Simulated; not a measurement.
# BH₂+ (quintet): one geometry, many settings

Aim: run BH₂+ (quintet) at one geometry under a spread of methods and options, and see what each costs and gives.

Program: an electronic-structure code, Gaussian basis. Level of theory: the settings change from run to run. These are calculated values, not measurements.

19 further runs of the same task are left out: 2 for a known fault of the program, 5 that didn't finish, 12 set aside as unsound or not needed.

## Step 1: The geometry

The geometry is a PBE0/def2-TZVP stationary point (not a proven minimum) of the parent state, kept for this charge and spin.

3 atoms, charge 1, spin multiplicity 5.

Atoms are counted from 1 here; the program's logs count them from 0.

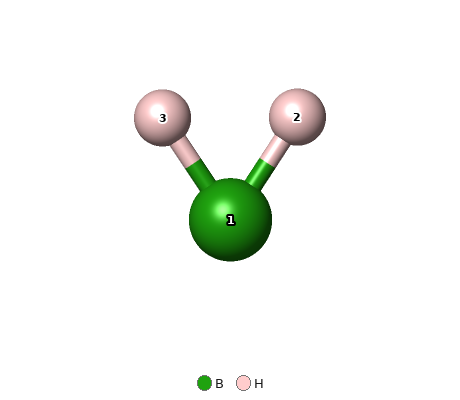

The geometry (boron green, hydrogen pink); atoms are numbered from 1 in the order of the file.

## Step 2: NEVPT4(SD)(4,7)/def2-mTZVP

in.yaml reads:

```yaml
crystal:
  periodic: [false, false, false]
  atoms:
    - {symbol: B, position_ang: [0.000000, 0.000000, -0.169375]}
    - {symbol: H, position_ang: [0.000000, 0.710556, 0.908347]}
    - {symbol: H, position_ang: [0.000000, -0.710556, 0.908347]}
basis:
  gaussian: {orbitals: def2-mTZVP, fitting: {mean_field: def2-universal-jkfit}}
total_charge: 1
magnetization: {spin_polarized: false, initial_magnetization: 4}
correlation: {method: fic_nevpt4_sd, electrons: outside_noble_gas, active_space: {window: {electrons: 4, orbitals: 7}}}
```

On the command line:

```console
$ dft run in.yaml --threads 1 --pin off --events-out ev --progress --plain --max-ram 2393MiB
```

Output:

```text
Functional definition: HF
  name "HF"
  cite "Fock, Z. Phys. 61, 126 (1930) doi:10.1007/BF01340294"
  parent pbe
  exchange = exact_x
  correlation = 0
111 factors; integrals over basis functions are off by at most 5.8e-1 eV
mean field evaluation 1: about -680.9618 eV, gradient 9.0e0 eV
mean field evaluation 2: about -681.8446 eV, gradient 2.3e0 eV
mean field evaluation 4: about -681.8978 eV, gradient 1.2e-1 eV
mean field -681.89798384 eV, -25.0592886990 hartree, gradient 6.3e-7 eV, S^2 6.000000; 0 other end points of the search recorded, 0 dependent functions left out
reference -681.89798384 eV, -25.0592886990 hartree; 5, 1 occupied and 20, 24 virtual orbitals, 111 factors
state -682.06251573 eV, -25.0653351344 hartree
state -682.06251573 eV, -25.0653351344 hartree; corrected -682.31018513 eV, -25.0744368171 hartree
Total energy: -682.31018513 eV, -25.0744368171 hartree
```

It took 0.6 s on 1 thread of Arm Neoverse V1, shared host.

From the report: 12 determinants; active occupations 1.00, 1.00, 1.00, 1.00, 0.00, 0.00, 0.00.

## Step 3: BCCD(T) on ROHF/6-31G*

in.yaml reads:

```yaml
crystal:
  periodic: [false, false, false]
  atoms:
    - {symbol: B, position_ang: [0.000000, 0.000000, -0.169375]}
    - {symbol: H, position_ang: [0.000000, 0.710556, 0.908347]}
    - {symbol: H, position_ang: [0.000000, -0.710556, 0.908347]}
basis:
  gaussian: {orbitals: "6-31G*"}
total_charge: 1
magnetization: {spin_polarized: false, initial_magnetization: 4}
correlation: {method: bccd_t, electrons: all}
output: {forces: true}
```

Launched as before.

Output (excerpt; [...] marks lines left out):

```text
Functional definition: HF
  name "HF"
  cite "Fock, Z. Phys. 61, 126 (1930) doi:10.1007/BF01340294"
  parent pbe
[...]
203 factors; integrals over basis functions are off by at most 7.7e-4 eV
[...]
mean field -681.74670540 eV, -25.0537293190 hartree, gradient 1.4e-6 eV, S^2 6.000000; 0 other end points of the search recorded, 0 dependent functions left out
reference -681.74670540 eV, -25.0537293190 hartree; 5, 1 occupied and 14, 18 virtual orbitals, 203 factors
second order -0.42741715 eV of doubles, -0.00042738 eV of singles
cycle   1  -0.51488437 eV  change   -8.7e-2 eV  update   2.0e-2
[...]
cycle   7  -0.54828836 eV  change    9.2e-7 eV  update   2.6e-6
perturbative correction -0.00213431 eV, -0.0000784345 hartree
[...]
Total energy: -682.29712807 eV, -25.0739569790 hartree
Atom 0 at     0.000000     0.000000    -0.169375 Å, force    -0.000000    -0.000000    -3.489553 eV/Å
Atom 1 at     0.000000     0.710556     0.908347 Å, force     0.000000     4.576969     1.744777 eV/Å
Atom 2 at     0.000000    -0.710556     0.908347 Å, force    -0.000000    -4.576969     1.744777 eV/Å
Dipole moment:    -0.000000    -0.000000     0.591740 e Å
```

Wall time 0.42 s (1 thread of Arm Neoverse V1, shared host).

From the report: correlation -0.5504 eV; largest double amplitude 0.03.

## Step 4: NEVPT4(SD)(6,7)/def2-mTZVP

in.yaml: that of step 3 with these lines changed.

```diff
@@ -7,6 +7,5 @@
 basis:
-  gaussian: {orbitals: "6-31G*"}
+  gaussian: {orbitals: def2-mTZVP}
 total_charge: 1
 magnetization: {spin_polarized: false, initial_magnetization: 4}
-correlation: {method: bccd_t, electrons: all}
-output: {forces: true}
+correlation: {method: fic_nevpt4_sd, electrons: all, active_space: {window: {electrons: 6, orbitals: 7}}}
```

Launched as before.

Output (excerpt; [...] marks lines left out):

```text
Functional definition: HF
  name "HF"
  cite "Fock, Z. Phys. 61, 126 (1930) doi:10.1007/BF01340294"
  parent pbe
[...]
247 factors; integrals over basis functions are off by at most 9.3e-4 eV
[...]
mean field -681.89915292 eV, -25.0593316620 hartree, gradient 1.6e-6 eV, S^2 6.000000; 0 other end points of the search recorded, 0 dependent functions left out
reference -681.89915292 eV, -25.0593316620 hartree; 5, 1 occupied and 20, 24 virtual orbitals, 247 factors
state -682.28888834 eV, -25.0736541743 hartree
state -682.28888834 eV, -25.0736541743 hartree; corrected -682.72109174 eV, -25.0895373564 hartree
state -681.98668139 eV, -25.0625482739 hartree
state -681.98668139 eV, -25.0625482739 hartree; corrected -682.74762549 eV, -25.0905124539 hartree
state -681.98668139 eV, -25.0625482739 hartree; corrected -682.74762549 eV, -25.0905124539 hartree
WARN: the results are in doubt because another end's mean lies 0.302 eV lower, and its corrected mean 0.027 eV higher
Total energy: -682.74762549 eV, -25.0905124539 hartree
In doubt: another end's mean lies 0.302 eV lower, and its corrected mean 0.027 eV higher
```

It took 1.9 s on 1 thread of Arm Neoverse V1, shared host.

From the report: 72 determinants; active occupations 2.00, 1.00, 1.00, 1.00, 1.00, 0.00, 0.00. Mind the lines of doubt at the end of the log.

## Step 5: CCSDT/6-31G*

in.yaml reads:

```yaml
crystal:
  periodic: [false, false, false]
  atoms:
    - {symbol: B, position_ang: [0.000000, 0.000000, -0.169375]}
    - {symbol: H, position_ang: [0.000000, 0.710556, 0.908347]}
    - {symbol: H, position_ang: [0.000000, -0.710556, 0.908347]}
basis:
  gaussian: {orbitals: "6-31G*"}
total_charge: 1
magnetization: {spin_polarized: false, initial_magnetization: 4}
hamiltonian: {xc: {name: r2SCAN}}
correlation: {method: ccsdt, electrons: outside_noble_gas}
```

Launched as before.

Output (excerpt; [...] marks lines left out):

```text
Functional definition: r2SCAN
  name "r2SCAN"
  cite "Furness, Kaplan, Ning, Perdew & Sun, J. Phys. Chem. Lett. 11, 8208 (2020) doi:10.1021/acs.jpclett.0c02405"
  cite "Furness, Kaplan, Ning, Perdew & Sun, J. Phys. Chem. Lett. 11, 9248 (2020) doi:10.1021/acs.jpclett.0c03077"
  parent r2scan
[...]
337 factors; integrals over basis functions are off by at most 3.8e-8 eV
[...]
mean field -684.28685232 eV, -25.1470779966 hartree, gradient 8.4e-7 eV, S^2 6.000000; 0 other end points of the search recorded, 0 dependent functions left out
1 core orbitals not correlated: weight in the atoms' cores, before any rotation towards them, 1.000 or more for the frozen orbitals, at most 0.000 for the correlated occupied ones
reference -681.67667221 eV, -25.0511556466 hartree; 4, 0 occupied and 14, 18 virtual orbitals, 337 factors
second order -0.33313112 eV of doubles, -0.03813445 eV of singles
cycle   1  -0.45455928 eV  change   -8.3e-2 eV  update   1.9e-2
[...]
cycle   8  -0.48715251 eV  change   -4.4e-7 eV  update   1.7e-7
Total energy: -682.16382471 eV, -25.0690581710 hartree
```

Wall time 1.3 s (1 thread of Arm Neoverse V1, shared host).

From the report: correlation -0.4872 eV; T1 0.014; largest double amplitude 0.03. The orbitals are Kohn-Sham ones, so correlation energy and T1 don't compare with those on Hartree-Fock orbitals.

## Step 6: CCSDT on ROHF/aug-cc-pVDZ

in.yaml: that of step 5 with these lines changed.

```diff
@@ -7,6 +7,5 @@
 basis:
-  gaussian: {orbitals: "6-31G*"}
+  gaussian: {orbitals: aug-cc-pVDZ}
 total_charge: 1
 magnetization: {spin_polarized: false, initial_magnetization: 4}
-hamiltonian: {xc: {name: r2SCAN}}
 correlation: {method: ccsdt, electrons: outside_noble_gas}
```

The command is unchanged.

Output (excerpt; [...] marks lines left out):

```text
Functional definition: HF
  name "HF"
  cite "Fock, Z. Phys. 61, 126 (1930) doi:10.1007/BF01340294"
  parent pbe
[...]
672 factors; integrals over basis functions are off by at most 1.5e-7 eV
[...]
mean field -682.24816209 eV, -25.0721575123 hartree, gradient 1.1e-6 eV, S^2 6.000000; 0 other end points of the search recorded, 0 dependent functions left out
1 core orbitals not correlated: weight in the atoms' cores, before any rotation towards them, 1.000 or more for the frozen orbitals, at most 0.000 for the correlated occupied ones
reference -682.24816209 eV, -25.0721575123 hartree; 4, 0 occupied and 36, 40 virtual orbitals, 672 factors
second order -0.39787582 eV of doubles, -0.00000002 eV of singles
cycle   1  -0.50981107 eV  change   -1.1e-1 eV  update   2.7e-2
[...]
cycle   9  -0.57177297 eV  change   -4.8e-7 eV  update   1.7e-7
Total energy: -682.81993506 eV, -25.0931697813 hartree
```

It took 2.1 s on 1 thread of Arm Neoverse V1, shared host.

From the report: correlation -0.5718 eV; T1 0.009; largest double amplitude 0.03.

## Step 7: All runs side by side

 † marks a result that the program doubts.

| level | correlated | functions | energy (eV) | time |
| --- | --- | --- | --- | --- |
| NEVPT4(SD)(4,7)/def2-mTZVP | outside noble gas | 25 | -682.3102 | 0.6 s |
| BCCD(T) on ROHF/6-31G* | all | 19 | -682.2971 | 0.42 s |
| NEVPT4(SD)(6,7)/def2-mTZVP † | all | 25 | -682.7476 | 1.9 s |
| CCSDT/6-31G* (on r2SCAN orbitals) | outside noble gas | 19 | -682.1638 | 1.3 s |
| CCSDT on ROHF/aug-cc-pVDZ | outside noble gas | 41 | -682.8199 | 2.1 s |

## Step 8: Summary of results

| quantity | value |
| --- | --- |
| runs | 5 |
| quickest | BCCD(T) on ROHF/6-31G*, 0.42 s |
| slowest | CCSDT on ROHF/aug-cc-pVDZ, 2.1 s |

What this shows: Total energies in different bases, with other cores or another treatment of relativity can't be set against each other. CCSDT on ROHF/aug-cc-pVDZ took 5 times as long as BCCD(T) on ROHF/6-31G*; the jobs differ in more than the method.
